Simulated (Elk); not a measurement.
## A series of single points on HfB

System: HfB (Fm-3m, 2 atoms in the cell).
Method: Kohn-Sham DFT of a periodic cell, LDA, APW+lo converged, no spin polarisation (Elk 11.2.3 (patched build)).

The 7 runs differ only in the geometry, by an even scaling of the cell at fixed fractional positions. The structure derives from an entry of the Crystallography Open Database.

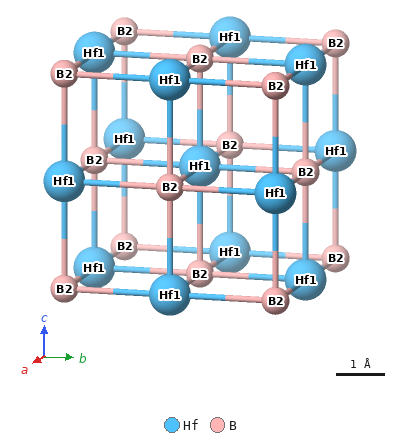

Figure 1. The structure of run 4 (ball-and-stick view of the cell 4 times as large as that of the calculation, set on its symmetry axes, seen slightly off an axis; atoms are numbered from 1 in the order of the input).

**Input file (elk.in) of run 4**
```
tasks
  0

xctype
  3

rgkmax
  10.0

gmaxvr
  20.0

lmaxapw
  10

lmaxo
  8

nrmtscf
  1.5

nxlo
  2

lorbcnd
  .true.

nempty
  8

epspot
  1e-06

epsengy
  1e-05

maxscl
  120

stype
  3

swidth
  0.001837466

tforce
  .true.

sppath
  './'

avec
  0.00000000000 4.36526734789 4.36526734789
  4.36526734789 0.00000000000 4.36526734789
  4.36526734789 4.36526734789 0.00000000000

atoms
  2
  'Hf.in'
  1
  0.5000000000 0.5000000000 0.5000000000   0.000 0.000 0.000
  'B.in'
  1
  0.0000000000 0.0000000000 0.0000000000   0.000 0.000 0.000

ngridk
  10 10 10
```

**Species file Hf.in of run 4**
```
 'Hf'                                       : spsymb
 'hafnium'                                  : spname
  -72.0000                                  : spzn
   325367.3659                              : spmass
  0.235702E-06    2.4800    52.7922    700    : rminsp, rmt, rmaxsp, nrmt
  21                                        : nstsp
   1   0   1   2.00000  T                   : nsp, lsp, ksp, occsp, spcore
   2   0   1   2.00000  T
   2   1   1   2.00000  T
   2   1   2   4.00000  T
   3   0   1   2.00000  T
   3   1   1   2.00000  T
   3   1   2   4.00000  T
   3   2   2   4.00000  T
   3   2   3   6.00000  T
   4   0   1   2.00000  T
   4   1   1   2.00000  T
   4   1   2   4.00000  T
   4   2   2   4.00000  T
   4   2   3   6.00000  T
   4   3   3   6.00000  F
   4   3   4   8.00000  F
   5   0   1   2.00000  F
   5   1   1   2.00000  F
   5   1   2   4.00000  F
   5   2   2   2.00000  F
   6   0   1   2.00000  F
   1                                        : apword
    0.1500   0  F                           : apwe0, apwdm, apwve
   0                                        : nlx
   7                                        : nlorb
   0   2                                    : lorbl, lorbord
    0.1500   0  F                           : lorbe0, lorbdm, lorbve
    0.1500   1  F
   1   2                                    : lorbl, lorbord
    0.1500   0  F                           : lorbe0, lorbdm, lorbve
    0.1500   1  F
   2   2                                    : lorbl, lorbord
    0.1500   0  F                           : lorbe0, lorbdm, lorbve
    0.1500   1  F
   3   2                                    : lorbl, lorbord
    0.1500   0  F                           : lorbe0, lorbdm, lorbve
    0.1500   1  F
   3   2                                    : lorbl, lorbord
    0.1500   0  F                           : lorbe0, lorbdm, lorbve
   -0.5852   0  T
   0   2                                    : lorbl, lorbord
    0.1500   0  F                           : lorbe0, lorbdm, lorbve
   -2.4529   0  T
   1   2                                    : lorbl, lorbord
    0.1500   0  F                           : lorbe0, lorbdm, lorbve
   -1.2221   0  T
```

**Species file B.in of run 4**
```
 'B'                                        : spsymb
 'boron'                                    : spname
  -5.00000                                  : spzn
   19707.24742                              : spmass
  0.894427E-06    1.5900    45.4840    300    : rminsp, rmt, rmaxsp, nrmt
   3                                        : nstsp
   1   0   1   2.00000  T                   : nsp, lsp, ksp, occsp, spcore
   2   0   1   2.00000  F
   2   1   1   1.00000  F
   1                                        : apword
    0.1500   0  F                           : apwe0, apwdm, apwve
   0                                        : nlx
   2                                        : nlorb
   0   2                                    : lorbl, lorbord
    0.1500   0  F                           : lorbe0, lorbdm, lorbve
    0.1500   1  F
   1   2                                    : lorbl, lorbord
    0.1500   0  F                           : lorbe0, lorbdm, lorbve
    0.1500   1  F
```

Command:
```bash
OMP_NUM_THREADS=2 elk
```

Run 6 has the same physical settings and fractional positions; its lattice vectors (Å) are:
```
   0.000000    2.340398    2.340398
   2.340398    0.000000    2.340398
   2.340398    2.340398    0.000000
```

**Results, with one run withheld**

| run | volume per atom (Å³) | free energy per atom, from the lowest run given (meV) |
| --- | --- | --- |
| 1 | 11.587 | 172.84 |
| 2 | 11.833 | 123.14 |
| 3 | 12.080 | 82.83 |
| 4 | 12.326 | 51.08 |
| 5 | 12.573 | 27.13 |
| 6 | 12.819 | ? |
| 7 | 13.066 | 0.00 |

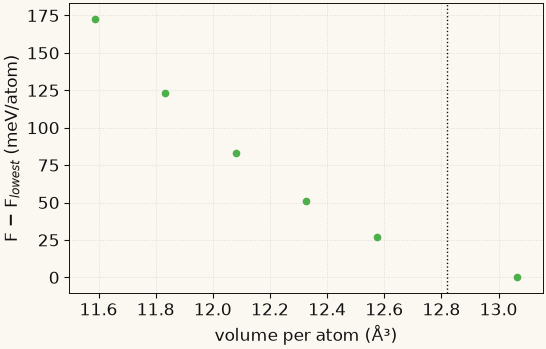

Figure 2. Free energy per atom of the runs given; the dotted line marks run 6.

Estimate the energy of run 6 from the others.

A cubic polynomial in V^(−2/3) (the Birch–Murnaghan form), fitted to the 6 runs given, misses them by at most 0.05 meV per atom. With x = V^(−2/3) − 0.18840 Å⁻², it reads F = 62.668 + 12188 x + 5.5089e+05 x² − 65667 x³ (meV per atom). At run 6 it gives 10.35 meV per atom, and the run itself gives 10.31. The fit has no minimum inside this range.

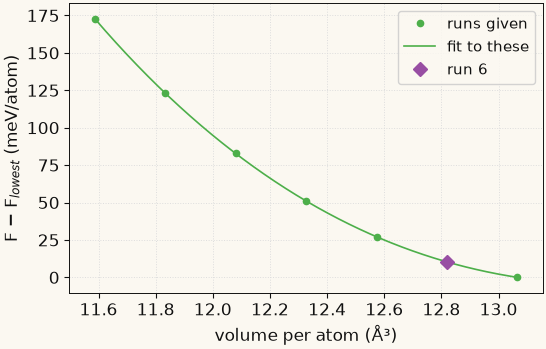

Figure 3. The fit and the withheld run.

**End of the output (run 6)**
```
[...]

Charges :
 core                        :    48.00000000
 valence                     :    29.00000000
 interstitial                :    3.579907845
 muffin-tins (core leakage)
  species : 1 (Hf)
   atom 1                    :    69.89823558     (  0.2955882444E-05)
  species : 2 (B)
   atom 1                    :    3.521856571     (  0.3195722293E-03)
 total in muffin-tins        :    73.42009215
 total calculated charge     :    76.99966073
 total charge                :    77.00000000
 error                       :   0.3392695424E-03

┌──────────────────────────────┐
│ Self-consistent loop stopped │
└──────────────────────────────┘

Warning : core states of species 2 leak from the muffin-tin :   0.3195722293E-03

Wrote STATE.OUT

Forces :
 species :    1 (Hf)
  atom :    1
   Hellmann-Feynman          :     0.00000000    0.00000000   -0.00000000
   IBS                       :    -0.00000000   -0.00000000    0.00000000
   total force               :    -0.00000000    0.00000000   -0.00000000
   total magnitude           :     0.00000000
 species :    2 (B)
  atom :    1
   Hellmann-Feynman          :     0.00000000   -0.00000000   -0.00000000
   IBS                       :    -0.00000000    0.00000000    0.00000000
   total force               :     0.00000000   -0.00000000    0.00000000
   total magnitude           :     0.00000000
```

The program warns: core states of species 2 leak from the muffin-tin. Spin–orbit coupling is left out, which matters for Hf.

Cost: 7 timed runs behind this (LDA equation of state; inputs of 2 atoms) needed 60 to 76 s of wall time each (median 70 s), on 2 threads of Arm Neoverse V1. The hosts were shared, so the times are rough.
